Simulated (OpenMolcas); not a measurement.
## Run report: Ni³⁺, multiconfigurational calculation

Ni³⁺, among 5 point charges of −1 e at 1.88 Å, trigonal bipyramid (D3h), axial distortion 1.17, whose field is part of the energies. Computed at this level: state-averaged CASSCF, active space 7 electrons in the shell 3d, basis ANO-RCC-VDZP, DKH2 scalar Hamiltonian, spin-orbit coupling by RASSI with atomic mean-field integrals (OpenMolcas).

## The input
```
&GATEWAY
Coord
1

Ni 0.0 0.0 0.0
Basis=ANO-RCC-VDZP
Group=NoSym
NoMove
AngMom=0.0 0.0 0.0
AMFI
XField
5 Angstrom 0
1.880000 0.000000 0.000000 -1.000000
-0.940000 1.628128 0.000000 -1.000000
-0.940000 -1.628128 0.000000 -1.000000
0.000000 0.000000 2.199600 -1.000000
0.000000 0.000000 -2.199600 -1.000000
&SEWARD
&RASSCF
FileOrb=start.orb
Symmetry=1
Spin=4
nActEl=7 0 0
Inactive=9
Ras2=5
CIRoot=10 10 1
SDav=10
CIMx=300
Iter=120 100
PrWF=0.3
OrbListing=Nothing
MaxOrb=0
>>> COPY $Project.JobIph JOB001
&RASSCF
FileOrb=start.orb
Symmetry=1
Spin=2
nActEl=7 0 0
Inactive=9
Ras2=5
CIRoot=40 40 1
SDav=40
CIMx=300
Iter=120 100
PrWF=0.3
OrbListing=Nothing
MaxOrb=0
>>> COPY $Project.JobIph JOB002
&RASSI
NrOfJobIphs=2 10 40
1 2 3 4 5 6 7 8 9 10
1 2 3 4 5 6 7 8 9 10 11 12 13 14 15 16 17 18 19 20 21 22 23 24 25 26 27
28 29 30 31 32 33 34 35 36 37 38 39 40
IphNames
JOB001
JOB002
EJob
SpinOrbit
DIPRint=1.0
SOCoupling=1000.0
Subsets=2
Property=9
'ANGMOM' 1 'ANGMOM' 2 'ANGMOM' 3 'MLTPL  1' 1 'MLTPL  1' 2 'MLTPL  1' 3
'AMFI' 1 'AMFI' 2 'AMFI' 3
SOProperty=3
'ANGMOM' 1 'ANGMOM' 2 'ANGMOM' 3
```

The file start.orb holds starting orbitals from an earlier step. A driver script formed the levels outside the program, from RASSI's spin-orbit matrix and the active-space energies, averaged over the components of each term or state.

Command:
```bash
OMP_NUM_THREADS=1 MOLCAS_MEM=1689 MOLCAS_PROJECT=a pymolcas a.inp > a.log  # once for each step of the input, in one work folder
```

## The program's output (extracts)
```
--- SEWARD ---
Basis set label: NI.ANO-RCC...5S4P2D1F.

      Electronic valence basis set:
      ------------------
      Associated Effective Charge  28.000000 au
      Associated Actual Charge     28.000000 au
      Nuclear Model: Point charge

      Shell  nPrim  nBasis  Cartesian Spherical Contaminant
         s      21       5        X
         p      15       4        X
         d      10       2                 X
         f       6       1                 X
                  Relativistic Douglas-Kroll-Hess integrals:
                    - DKH order of Hamiltonian: 2
                    - DKH order of Properties : 0
                  Atomic mean-field integrals
--- RASSCF ---
Wave function specifications:
      -----------------------------

      Number of closed shell electrons          18
      Number of electrons in active shells       7
      Max number of holes in RAS1 space          0
      Max nr of electrons in RAS3 space          0
      Number of inactive orbitals                9
      Number of active orbitals                  5
      Number of secondary orbitals              20
      Spin quantum number                      1.5
      State symmetry                             1
Orbital specifications:
      -----------------------

      Symmetry species                           1
                                                 a
      Frozen orbitals                            0
      Inactive orbitals                          9
      Active orbitals                            5
      RAS1 orbitals                              0
      RAS2 orbitals                              5
      RAS3 orbitals                              0
      Secondary orbitals                        20
      Deleted orbitals                           0
      Number of basis functions                 34
      Number of CSFs                            10
      Number of root(s) required                10
      Iter CI   SX   CI       RASSCF       Energy    max ROT     max BLB   max BLB  Level Ln srch  Step   QN
          iter iter root      energy       change     param      element    value   shift minimum  type update
 Nr of preliminary CI iterations:   1
      Total energies have been shifted. Add                -1000.00 au
        1   1    6    0  -520.50331635    0.00E+00  -1.61E-01*  12  25 1  6.37E-01*  0.00   0.00    SX    NO
        2   1    7    0  -520.81446356   -3.11E-01*  7.87E-02    9  22 1  4.31E-01*  0.00   0.00    SX    NO
        3   1    6    0  -520.85458039   -4.01E-02*  6.32E-02    7  20 1 -2.32E-01*  0.00   0.00    SX    NO
        4   1    7    0  -520.87628238   -2.17E-02*  4.69E-02    9  22 1  1.84E-01*  0.00   0.00    SX    NO
        5   1    6    0  -520.88503462   -8.75E-03*  1.88E-02    7  20 1 -1.39E-01*  0.00   0.56    LS   YES
        6   1    6    0  -520.89973337   -1.47E-02* -2.19E-03   12  25 1  1.05E-02*  0.00   1.10    QN   YES
        7   1    4    0  -520.89985319   -1.20E-04* -5.38E-05    9  22 1  8.70E-04*  0.00   0.98    QN   YES
        8   1    4    0  -520.89985343   -2.39E-07*  7.94E-06    9  22 1  9.48E-05   0.00   1.12    QN   YES
        9   1    2    0  -520.89985343   -3.91E-09  -3.58E-07   12  25 1  1.44E-06   0.00   1.01    QN   YES
      Convergence after  9 iterations
       10   1    2    0  -520.89985343   -1.82E-12  -3.58E-07    7  20 1 -1.42E-07   0.00   1.01    QN   YES
      Natural orbitals and occupation numbers for root  1
      sym 1:   1.167661   1.832339   1.000000   1.832339   1.167661
      Natural orbitals and occupation numbers for root  2
      sym 1:   1.699849   1.300151   1.300151   1.699849   1.000000
      Natural orbitals and occupation numbers for root  3
      sym 1:   1.300155   1.699845   1.699845   1.300155   1.000000
::    RASSCF root number  1 Total energy:  -1520.93310220
::    RASSCF root number  2 Total energy:  -1520.92980565
::    RASSCF root number  3 Total energy:  -1520.92980565
::    RASSCF root number  4 Total energy:  -1520.92978417
::    RASSCF root number  5 Total energy:  -1520.92978262
::    RASSCF root number  6 Total energy:  -1520.92458450
::    RASSCF root number  7 Total energy:  -1520.92458449
::    RASSCF root number  8 Total energy:  -1520.83349269
::    RASSCF root number  9 Total energy:  -1520.83349269
::    RASSCF root number 10 Total energy:  -1520.83009967
--- RASSCF ---
Wave function specifications:
      -----------------------------

      Number of closed shell electrons          18
      Number of electrons in active shells       7
      Max number of holes in RAS1 space          0
      Max nr of electrons in RAS3 space          0
      Number of inactive orbitals                9
      Number of active orbitals                  5
      Number of secondary orbitals              20
      Spin quantum number                      0.5
      State symmetry                             1
Orbital specifications:
      -----------------------

      Symmetry species                           1
                                                 a
      Frozen orbitals                            0
      Inactive orbitals                          9
      Active orbitals                            5
      RAS1 orbitals                              0
      RAS2 orbitals                              5
      RAS3 orbitals                              0
      Secondary orbitals                        20
      Deleted orbitals                           0
      Number of basis functions                 34
      Number of CSFs                            40
      Number of root(s) required                40
      Iter CI   SX   CI       RASSCF       Energy    max ROT     max BLB   max BLB  Level Ln srch  Step   QN
          iter iter root      energy       change     param      element    value   shift minimum  type update
 Nr of preliminary CI iterations:   1
      Total energies have been shifted. Add                -1000.00 au
        1   1    5    0  -520.76036033    0.00E+00   5.71E-03   14  27 1 -1.67E-02*  0.00   0.00    SX    NO
        2   1    6    0  -520.76059279   -2.32E-04* -3.31E-03    8  21 1 -1.67E-02*  0.00   0.00    SX    NO
        3   1    6    0  -520.76065135   -5.86E-05* -2.84E-03    9  20 1  1.10E-02*  0.00   0.00    SX    NO
        4   1    6    0  -520.76068635   -3.50E-05* -2.25E-03    8  21 1 -9.18E-03*  0.00   0.00    SX    NO
        5   1    6    0  -520.76070914   -2.28E-05* -9.95E-04    9  20 1  7.31E-03*  0.00   0.56    LS   YES
        6   1    4    0  -520.76074988   -4.07E-05* -6.94E-06   14  27 1 -3.24E-05   0.00   1.01    QN   YES
        7   1    3    0  -520.76074988   -1.35E-09   3.41E-07    8  21 1 -3.31E-06   0.00   1.03    QN   YES
      Convergence after  7 iterations
        8   1    3    0  -520.76074988   -7.05E-12   3.41E-07    8  21 1 -4.96E-07   0.00   1.03    QN   YES
      Natural orbitals and occupation numbers for root  1
      sym 1:   1.224930   1.560489   1.541629   1.448247   1.224704
      Natural orbitals and occupation numbers for root  2
      sym 1:   1.224905   1.560489   1.541629   1.448247   1.224729
      Natural orbitals and occupation numbers for root  3
      sym 1:   1.349135   1.500000   1.301731   1.500000   1.349134
::    RASSCF root number  1 Total energy:  -1520.83252450
::    RASSCF root number  2 Total energy:  -1520.83252450
::    RASSCF root number  3 Total energy:  -1520.83243567
::    RASSCF root number  4 Total energy:  -1520.83241716
::    RASSCF root number  5 Total energy:  -1520.83235886
::    RASSCF root number  6 Total energy:  -1520.83235886
::    RASSCF root number  7 Total energy:  -1520.83133943
::    RASSCF root number  8 Total energy:  -1520.83133943
::    RASSCF root number  9 Total energy:  -1520.83111135
::    RASSCF root number 10 Total energy:  -1520.80161079
::    RASSCF root number 11 Total energy:  -1520.80114121
::    RASSCF root number 12 Total energy:  -1520.80114121
::    RASSCF root number 13 Total energy:  -1520.80083767
::    RASSCF root number 14 Total energy:  -1520.80082789
::    RASSCF root number 15 Total energy:  -1520.80072381
::    RASSCF root number 16 Total energy:  -1520.80072381
::    RASSCF root number 17 Total energy:  -1520.80053783
::    RASSCF root number 18 Total energy:  -1520.80053783
::    RASSCF root number 19 Total energy:  -1520.79915322
::    RASSCF root number 20 Total energy:  -1520.79915322
::    RASSCF root number 21 Total energy:  -1520.79690670
::    RASSCF root number 22 Total energy:  -1520.79690670
::    RASSCF root number 23 Total energy:  -1520.79584134
::    RASSCF root number 24 Total energy:  -1520.78976021
::    RASSCF root number 25 Total energy:  -1520.78787596
::    RASSCF root number 26 Total energy:  -1520.78787596
::    RASSCF root number 27 Total energy:  -1520.78743320
::    RASSCF root number 28 Total energy:  -1520.78743320
::    RASSCF root number 29 Total energy:  -1520.70485140
::    RASSCF root number 30 Total energy:  -1520.70482489
--- RASSI ---
SPIN-FREE ENERGIES:
  (Shifted by EMIN (a.u.) =      -1520.9331022024)

 SF State       Relative EMIN(au)   Rel lowest level(eV)    D:o, cm**(-1)      L_eff

     1             0.0000000000        0.0000000000              0.0000         3.0
     2             0.0032965529        0.0897037734            723.5097         3.0
     3             0.0032965535        0.0897037904            723.5099         3.0
     4             0.0033180279        0.0902881392            728.2230         3.0
     5             0.0033195871        0.0903305667            728.5652         3.0
     6             0.0085177059        0.2317785840           1869.4204         3.0
     7             0.0085177077        0.2317786333           1869.4208         3.0
     8             0.0996095079        2.7105127942          21861.7600         1.0
     9             0.0996095092        2.7105128295          21861.7603         1.0
    11             0.1005776977        2.7368585811          22074.2531         4.0
    12             0.1005776977        2.7368585811          22074.2531         4.0
    13             0.1006665349        2.7392759619          22093.7506         4.0
    14             0.1006850382        2.7397794632          22097.8116         4.0
    15             0.1007433418        2.7413659865          22110.6078         4.0
    16             0.1007433418        2.7413659865          22110.6078         4.0
    17             0.1017627687        2.7691060046          22334.3461         4.0
    18             0.1017627687        2.7691060046          22334.3461         4.0
    19             0.1019908529        2.7753124915          22384.4048         4.0
    10             0.1030025324        2.8028416942          22606.4428         1.0
    20             0.1314914082        3.5780634961          28859.0283         2.4
    21             0.1319609895        3.5908414543          28962.0895         5.0
    22             0.1319609895        3.5908414543          28962.0895         5.0
    23             0.1322645340        3.5991013218          29028.7098         5.0
    24             0.1322743106        3.5993673551          29030.8555         5.0
    25             0.1323783895        3.6021994867          29053.6982         5.0
    26             0.1323783895        3.6021994867          29053.6982         5.0
    27             0.1325643737        3.6072603743          29094.5170         2.5
    28             0.1325643737        3.6072603743          29094.5170         2.5
    29             0.1339489869        3.6449376189          29398.4045         4.9
    30             0.1339489869        3.6449376189          29398.4045         4.9
    31             0.1361954983        3.7060683079          29891.4568         4.2
    32             0.1361954988        3.7060683235          29891.4569         4.2
    33             0.1372608649        3.7350584123          30125.2777         4.4
    34             0.1433419931        3.9005343397          31459.9311         2.0
    35             0.1452262447        3.9518074375          31873.4765         2.1
    36             0.1452262453        3.9518074533          31873.4766         2.1
    37             0.1456690039        3.9638555299          31970.6509         2.1
    38             0.1456690039        3.9638555299          31970.6509         2.1
    39             0.2282508046        6.2110208062          50095.2612         3.0
    40             0.2282773080        6.2117419981          50101.0780         3.0
Eigenvalues of complex Hamiltonian:
   -----------------------------------
  (Shifted by EMIN (a.u.) =      -1520.9331022024)

 SO State       Relative EMIN(au)   Rel lowest level(eV)    D:o, cm**(-1)     J-value

     1            -0.0041058997        0.0000000000              0.0000         4.4
     2            -0.0041058997        0.0000000000              0.0000         4.4
     3            -0.0031391409        0.0263068473            212.1790         4.1
     4            -0.0031391409        0.0263068473            212.1790         4.1
     5            -0.0023215062        0.0485558232            391.6291         1.7
     6            -0.0023215062        0.0485558232            391.6291         1.7
     7            -0.0005457110        0.0968776719            781.3711         3.7
     8            -0.0005457110        0.0968776719            781.3711         3.7
     9            -0.0000668886        0.1099070925            886.4605         2.8
    10            -0.0000668886        0.1099070925            886.4605         2.8
    11             0.0033308231        0.2023635374           1632.1720         3.1
    12             0.0033308231        0.2023635374           1632.1720         3.1
    13             0.0037125888        0.2127519106           1715.9599         3.4
    14             0.0037125888        0.2127519106           1715.9599         3.4
    15             0.0038707680        0.2170561859           1750.6762         2.6
    16             0.0038707680        0.2170561859           1750.6762         2.6
    17             0.0061416309        0.2788495154           2249.0730         1.8
    18             0.0061416309        0.2788495154           2249.0730         1.8
    19             0.0073716788        0.3123208224           2519.0373         2.2
    20             0.0073716788        0.3123208224           2519.0373         2.2
    21             0.0074405348        0.3141944891           2534.1495         2.2
    22             0.0074405348        0.3141944891           2534.1495         2.2
    23             0.0099928493        0.3836465060           3094.3178         1.5
    24             0.0099928493        0.3836465060           3094.3178         1.5
    25             0.0124157057        0.4495757876           3626.0733         1.4
    26             0.0124157057        0.4495757876           3626.0733         1.4
    27             0.0130606200        0.4671247982           3767.6156         2.0
    28             0.0130606200        0.4671247982           3767.6156         2.0
    29             0.0974414058        2.7632429533          22287.0574         2.6
    30             0.0974414058        2.7632429533          22287.0574         2.6
    31             0.0974537340        2.7635784204          22289.7632         2.9
    32             0.0974537340        2.7635784204          22289.7632         2.9
    33             0.0978424433        2.7741557391          22375.0750         3.1
    34             0.0978424433        2.7741557391          22375.0750         3.1
    35             0.0980782364        2.7805719980          22426.8256         1.9
    36             0.0980782364        2.7805719980          22426.8256         1.9
    37             0.0983395906        2.7876838059          22484.1862         1.7
    38             0.0983395906        2.7876838059          22484.1862         1.7
    39             0.0987337980        2.7984107366          22570.7048         2.1
    40             0.0987337980        2.7984107366          22570.7048         2.1
    41             0.0988661735        2.8020128575          22599.7578         4.2
Weights of the five most important spin-orbit-free states for each spin-orbit state.

 SO State  Total energy (au)           Spin-free states, spin, and weights
 -------------------------------------------------------------------------------------------------------
    1        -0.004106       1 1.5  0.6579    2 1.5  0.1647    3 1.5  0.1647    6 1.5  0.0049    7 1.5  0.0049
    2        -0.004106       1 1.5  0.6579    2 1.5  0.1647    3 1.5  0.1647    6 1.5  0.0049    7 1.5  0.0049
    3        -0.003139       1 1.5  0.5706    3 1.5  0.1927    2 1.5  0.1927    6 1.5  0.0197    7 1.5  0.0197
    4        -0.003139       1 1.5  0.5706    3 1.5  0.1927    2 1.5  0.1927    6 1.5  0.0197    7 1.5  0.0197
    5        -0.002322       4 1.5  0.4985    5 1.5  0.4984   12 0.5  0.0015   11 0.5  0.0015   22 0.5  0.0000
    6        -0.002322       4 1.5  0.4985    5 1.5  0.4984   12 0.5  0.0015   11 0.5  0.0015   22 0.5  0.0000
    7        -0.000546       2 1.5  0.3565    3 1.5  0.3565    6 1.5  0.1086    7 1.5  0.1086    4 1.5  0.0335
    8        -0.000546       2 1.5  0.3565    3 1.5  0.3565    6 1.5  0.1086    7 1.5  0.1086    4 1.5  0.0335
    9        -0.000067       4 1.5  0.3832    5 1.5  0.3831    6 1.5  0.1155    7 1.5  0.1155   14 0.5  0.0010
   10        -0.000067       4 1.5  0.3832    5 1.5  0.3831    6 1.5  0.1155    7 1.5  0.1155   14 0.5  0.0010
   11         0.003331       1 1.5  0.3900    2 1.5  0.1800    3 1.5  0.1800    6 1.5  0.0995    7 1.5  0.0995
   12         0.003331       1 1.5  0.3900    2 1.5  0.1800    3 1.5  0.1800    6 1.5  0.0995    7 1.5  0.0995
```

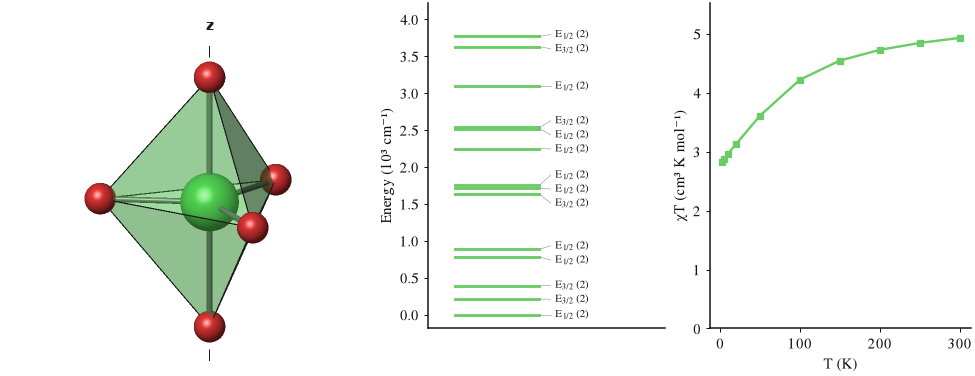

Fig. 1: Ni³⁺ (3d⁷) among 5 point charges of −1 e at 1.88 Å, arranged as: trigonal bipyramid (D3h), axial distortion 1.17, with its levels and susceptibility. Labels give the representation in O, Td, D4 or D3 as the site allows (double group for half-integer spin) where it could be assigned and, in brackets, the degeneracy; spin-free states, where drawn, share the zero of the spin-orbit levels. Powder susceptibility by Van Vleck's formula. The ground level is E₁/₂, a Kramers doublet, 100 % from states of spin multiplicity 4. Its principal g values are 1.72, 6.58 and 6.58, easy-plane. The next level lies at 212 cm⁻¹ (E₃/₂). χT is 2.83 cm³ K mol⁻¹ at 2 K and 4.93 at 300 K, an effective moment of 6.28 μB.

## Results in brief

```tsv
quantity	value
outcome	converged
energy of the lowest spin-free term	−1520.93310 hartree
energy of the lowest spin-orbit level	−1520.93721 hartree
largest spread among components of a term	0.3 cm⁻¹
hardware	1 thread of Arm Neoverse V1, 24 GiB of memory available, shared host
wall time	11 s
```

## Notes

Without dynamic correlation the splittings between terms come out too large, often by 20 to 50 %. To bear in mind: point charges lack covalency, field too small at true ligand charges; small active space favours high spin, ground spin may be wrong.
